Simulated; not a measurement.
# I_N (+1) in a 72-atom cell of GaN (P6_3mc), part 2 of 2

Aim: the structure, spin and electronic states of I_N in GaN (P6_3mc) with charge +1. The model is a cell of 72 host atoms with 1 N taken out and 1 I put in.

Plane-wave PAW DFT, r2SCAN; relaxation and single points of a defect supercell at fixed charge in a uniform background.

So far: Starting point; Relaxing the atoms, r2SCAN.

### Step 3. Single point

Level of this step: plane-wave PAW DFT, r2SCAN; single point of a charged defect supercell on the structure relaxed with r2SCAN; PAW set soft_1.

Defect states can disperse in a cell of this size, so the energy is taken again at a 2×2×2 shifted mesh, on the relaxed structure. This run also reports how far each state near the gap is spread, and the spin density at the nuclei.

The sampling is now a 2×2×2 shifted mesh.

File qp1_M1.point/input.yaml:

```yaml
crystal:
  checkpoint: "../qp1_M1.relax.run"
  host: checkpoint
total_charge: 1
basis:
  ecutwfc: 500
  xc_grid: 2
hamiltonian:
  xc: r2scan
  pseudopotentials: { kind: paw, paw: { folder: soft_1 } }
kpoints:
  mp_grid: { grid: [2, 2, 2], shift: [0.5, 0.5, 0.5] }
magnetization:
  spin_polarized: true
  initial_magnetization: 1
  spin_locking: { lock_magnetization: hard }
scf:
  occupations: { method: fermi_dirac, width: 0.01 }
  max_iter: 60
output:
  forces: true
  eigenvalues: true
  charged_corrections:
    epsilon: [5.83, 5.83, 6.02]
    static_epsilon: [10.1, 10.1, 11.19]
    defect_position: [0.555556, 0.444444, 0.437947]
  eigenstates: { localisation: true }
  populations: true
  efg: {}
checkpoint:
  read: "../qp1_M1.relax.run"
  write: "../qp1_M1.point.run"
  compress: false
  write_wavefunctions: false
  write_every: 100000
```

On the command line:

```
> dft run input.yaml --threads 4 --pin off --max-ram 15073MiB --backend cpu --events-out ev --progress --plain --runs-dir out
```

Numbers of over 12 decimals in the logs are rounded to 6 here.

Log:

```text
[...]
crystal.checkpoint: the structure is that of <dir>, a `relax` run, at its step 13: its result, under r2scan at a charge of 1 e; 72 atoms read, 0 with a starting moment; crystal.structure_sha256 for this input is
I: output.efg is read without spin–orbit coupling, which moves field gradients at and beside such atoms by some per cent and up to a factor of two; PAW files take it under magnetization.noncollinear and magnetization.spin_orbit
[...]
Crystal: 72 atoms, lattice volume = 818.845 Å³
Basis set: ecut = 500 eV, 20899 PW (Γ), exchange–correlation on 144×144×160 points (8 copies of the dense FFT grid, shifted against one another)
Bands: 402, of which v1, the nominal top of the filled ones, is band 330 counted from 1 (329 counted from 0)
Symmetry: 1 space group operations
[...]
k-points: 4 of 8 (time reversal used)
[...]
Stability of the state it starts from, as read at its close in the collinear treatment: not read, because the mixer in use, unlike msr1, does not test its closes by its own steps (another_mixer); its run was given moments
Starting moments: Σ|m| = 1 μB on 72 of 72 sites; this step starts from the density that it was given
[...]
SCF iter  11: F=-157497.101237 eV  HF=-157497.101237 eV  |F-HF|=4.31e-9  |Δ(HF+E_count)|=   1.14e-8  Δρ=8.03e-7 (↑7.86e-7 ↓8.03e-7)  dr2=9.48e-9  dr2_τ=7.84e-11  dr2_m=5.57e-10  M=1.000 μB ∫|m|=1.149 μB  ethr=9.80e-12  ⟨swp⟩=3.0  Hψ=8520  notcnv=0
SCF 1 converged in 11 iterations: F = -157497.101237 eV  dr2 = 9.48e-9
[...]
this state was not tested for a lower state beside it, because the mixer in use, unlike msr1, does not test its closes by its own steps (another_mixer; see scf.mixing.algorithm and scf.lower_state_search)
SCF converged after 11 iterations
Magnetization: 1.0000 μB (330.0000 up, 329.0000 down)
Absolute magnetization: 1.1454 μB (∫|ρ↑−ρ↓|, with the PAW one-centre terms)
[...]
Per-site moments (μB) at R_I (Å): [(2.6329309382138074e-5, 0.797901), (0.00273261, 0.788876), (0.00652585, 0.782446), [... 69 left out ...]
Free energy (F): -157497.101237 eV
[...]
Internal energy: -157497.101237 eV  (E = F + TS)
E sigma→0 (E₀):  -157497.101237 eV
Fermi energy:    12.871433 (↑ 13.029553, ↓ 11.429096) eV
[...]
--- Forces (eV/Å), atoms counted from 1 ---
  atom   1  Ga    -0.01898173    -0.00977562    -0.00138792
  atom   2  Ga    -0.00604256    -0.04944351     0.01685893
  atom   3  N      0.03930433    -0.03702429     0.01641185
  [... 7 atoms left out ...]
  atom  11  N     -0.00887026     0.14462918     0.11019559
  [... 14 atoms left out ...]
  atom  26  Ga     0.01356953    -0.01442758     0.01439324
  atom  27  N      0.00724578    -0.01582012     0.00847105
  [... 5 atoms left out ...]
  atom  33  Ga    -0.00570594    -0.00491273    -0.00448004
  atom  34  Ga     0.17610310    -0.09410815    -0.03974734
  atom  35  I     -0.07428060     0.03966356    -0.04685313
  [... 22 atoms left out ...]
  atom  58  Ga     0.02771108    -0.00627220     0.01861411
  atom  59  N      0.01310222    -0.00070915     0.00774621
  [... 7 atoms left out ...]
  atom  67  N      0.03951960    -0.00687671     0.00769666
  [... 5 atoms left out ...]
  max |Σ_I F_I| component: 2.51e-3 eV/Å
--- PAW observables at the nuclei: V_zz in 10²¹ V/m², potentials from the cell's mean, atoms counted from 1 ---
  [... 4 lines on atoms farther from the defect left out ...]
  atom   3  N  V_zz =    +1.924519   η = 0.8548   by run symmetry: allowed
            electrostatic potential = -518.333550 V   contact ρ = 1412.373889 e/Å³   contact ρ_s (e/Å³): all electrons +0.150153, valence +0.151900
  [... 14 lines on atoms farther from the defect left out ...]
  atom  11  N  V_zz =    -2.289788   η = 0.5731   by run symmetry: allowed
[...]
atom  26  Ga V_zz =   +16.684112   η = 0.0663   by run symmetry: allowed
[...]
atom  27  N  V_zz =    +1.790385   η = 0.8205   by run symmetry: allowed
[...]
atom  33  Ga V_zz =   +18.431139   η = 0.0035   by run symmetry: allowed
[...]
atom  34  Ga V_zz =    +6.572433   η = 0.0187   by run symmetry: allowed
[...]
atom  35  I  V_zz =    -8.289934   η = 0.2709   by run symmetry: allowed
[...]
atom  58  Ga V_zz =   +16.686397   η = 0.0664   by run symmetry: allowed
[...]
atom  59  N  V_zz =    +1.785664   η = 0.8177   by run symmetry: allowed
[...]
atom  67  N  V_zz =    +1.922993   η = 0.8510   by run symmetry: allowed
[...]
F Makov-Payne    = n/a  (the rows are of the electrons' constant alone; dft place-levels tells what screens the charge)
[...]
--- Band table (eV; the first three rows and the last of 8) ---
[...]
[... further k-points left out ...]
--- Löwdin populations: 72 sites ---
  site symbol       q [e]    m [muB]
     0     Ga     12.1354     0.0004
     1     Ga     12.1390     0.0100
     2      N      5.8156     0.0078
  [... 7 atoms left out ...]
    10      N      5.8211     0.0934
  [... 14 atoms left out ...]
    25     Ga     12.2982     0.0035
    26      N      5.8089    -0.0008
  [... 5 atoms left out ...]
    32     Ga     12.2654     0.0033
    33     Ga     12.4532     0.2899
    34      I     16.3792    -0.0020
  [... 22 atoms left out ...]
    57     Ga     12.2984     0.0034
    58      N      5.8089    -0.0008
  [... 7 atoms left out ...]
    66      N      5.8157     0.0077
  [... 5 atoms left out ...]
  spilling = 0.001804 (of n_electrons = 659.000000)
```

It took 8.8 min on 4 threads of Arm Neoverse V1, shared host; peak memory 8.1 GiB.

Under r2SCAN at a 2×2×2 shifted mesh the largest force component on this structure is 0.18 eV/Å, so it isn't at rest in these settings.

States next to the filling edge at the first k-point, on the run's own zero (eigenstates.tsv). The participation number counts the atoms that a state is spread over, of 72; bands count from 0.

```
spin  band  energy (eV)  occupation  participation  largest share on  share
down   323        9.277        1.00           43.0               N28   0.05
down   324        9.309        1.00           41.7               N15   0.05
down   325        9.368        1.00           40.7               N11   0.06
down   326        9.388        1.00           40.8               N43   0.06
down   327        9.574        1.00           46.3               N36   0.03
down   328        9.655        1.00           38.0               N11   0.06
down   329       13.553        0.00           36.2              Ga34   0.10
down   330       14.104        0.00           35.2              Ga34   0.12
down   331       14.258        0.00           36.3              Ga26   0.09
down   332       14.541        0.00           42.2              Ga26   0.07
down   333       14.648        0.00           52.3              Ga58   0.05
  up   324        9.284        1.00           43.0               N15   0.05
  up   325        9.345        1.00           41.6               N11   0.06
  up   326        9.366        1.00           40.5               N43   0.06
  up   327        9.551        1.00           46.8               N36   0.03
  up   328        9.627        1.00           40.8               N11   0.06
  up   329       12.704        1.00           10.2              Ga34   0.25
  up   330       13.852        0.00           63.0              Ga58   0.04
  up   331       14.218        0.00           33.3              Ga26   0.10
  up   332       14.502        0.00           43.8               I35   0.07
  up   333       14.629        0.00           53.5              Ga58   0.05
  up   334       14.731        0.00           59.7               I35   0.04
```

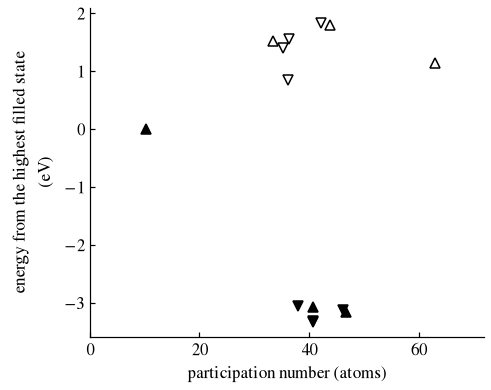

States next to the filling edge at the first k-point: energy against spread. Filled marks are occupied, open marks empty; triangles up and down are the spins.

Under r2SCAN at the first k-point of a 2×2×2 shifted mesh, the highest filled state is spin up, spread over 10 of 72 atoms, and the lowest empty one, 0.85 eV above it, is spin down, spread over 36 of 72 atoms.

Valence electrons by atom (Löwdin), nearest atoms first, with the excess over far atoms of the same element, which can also hold differences between inequivalent host sites (the log counts sites from 0):

```
atom  distance from the centre (Å)  electrons  excess
 I35                          0.14     16.379       -
Ga26                          2.40     12.298   0.153
Ga58                          2.41     12.298   0.153
Ga33                          2.59     12.265   0.120
Ga34                          2.70     12.453   0.308
  N3                          3.22      5.816   0.000
 N67                          3.22      5.816   0.000
 N27                          3.23      5.809  -0.007
```

The largest moments in the atoms' spheres: N11 0.07, N43 0.07, Ga34 0.06, N19 0.05, N40 0.04, N16 0.03 μB.

Isotropic hyperfine couplings from the contact spin densities (Fermi contact term with core polarisation, no dipolar part), the largest:

```
atom  isotope  distance from the centre (Å)  contact spin density (e/Å³)  A (MHz)
Ga34     69Ga                          2.70                         9.62   1532.9
Ga37     69Ga                          3.24                         1.83    291.7
Ga61     69Ga                          4.59                        0.775    123.5
Ga29     69Ga                          4.59                        0.769    122.6
Ga66     69Ga                          3.75                        0.508     81.0
 Ga2     69Ga                          3.74                        0.508     81.0
 Ga9     69Ga                          3.75                        0.447     71.2
Ga41     69Ga                          3.76                        0.447     71.2
Ga18     69Ga                          4.89                        0.370     58.9
 N11      14N                          3.24                         1.23     58.8
```

From the caveats of place-levels on the r2SCAN run of this state at a 2×2×2 shifted mesh, each cut to its opening words:

- charge +1 (1 μB): it parts from the run at its places by a charge that spreads by about 1.8 Å along one vector (1.4 Å or more is wide), by the spins about the atoms, where the [...]
- charge +1 (1 μB): its displacements don't fall off away from the defect: farther atoms stand 0.029 Å off the host's places
- charge +1 (1 μB): flagged: stability check not made

### Step 4. What came out

```
charge                                                                 : +1
total moment                                                           : 1.00 μB, locked in the input
energy gained in the first finished relaxation of this state as set up : 18.62 eV, from the randomly displaced start
largest displacement from the ideal sites                              : 0.75 Å
neighbours of I35                                                      : Ga 2.48, Ga 2.48, Ga 2.55, Ga 2.59, N 3.13, N 3.13 Å
move of I35 off its site                                               : 0.13 Å
highest filled state at the first k-point                              : spin up, spread over 10 of 72 atoms
lowest empty state at the first k-point                                : 0.85 eV above it, spin down, spread over 36 of 72 atoms
```

In words: At charge +1 the cell relaxes by 18.62 eV from its start (a figure that depends in part on that start) in its first finished relaxation; after the last one (r2SCAN) atoms stand up to 0.75 Å from the ideal sites; at the first k-point the highest filled state is spread over 10 of 72 atoms and the lowest empty one lies 0.85 eV above it. place-levels (r2SCAN) holds charge +1 at 1 μB, and puts (+2/+1) at 2.79 eV and (+1/0) at 2.91 eV (with band filling) (no change of the lowest state) above the valence top, with a gap of 2.35 eV. The energy fell by 18.617 eV from the randomly displaced start; against the sites as typed, Ga34 ends farthest off, by 0.75 Å, once the mean shift is taken out. Against a neutral run at the same places, place-levels reads the difference in charge as wide (1.82 Å where it is widest against the cell, wide from 1.43 Å); the carrier so read can be that of either run. Under r2SCAN the spin or a carrier reads as spread out; as far as it is, those hyperfine couplings shrink as the cell grows and aren't those of a centre alone. What this leaves open: r2SCAN makes the gap too small and tends to spread out bound carriers; spin–orbit coupling, which can matter with heavy atoms, is left out; force components of up to 0.18 eV/Å remain in a run at the final settings.

[Logs are printed without paths, hosts, clocks, repeated set-up lines and the standing remarks that a program may print on its own settings, such as how far it seeks lower states.]

[Hosts, paths, dates, database ids (printed as entryN), source tags and the programs' standing remarks are cut or masked in the printed files.]

[A defect's name tells the site on which it was built; relaxed atoms can leave that site.]

[For some hosts the program warned that the k-mesh of the response run may be too coarse for force constants and the static dielectric constant; such warnings are not shown here.]
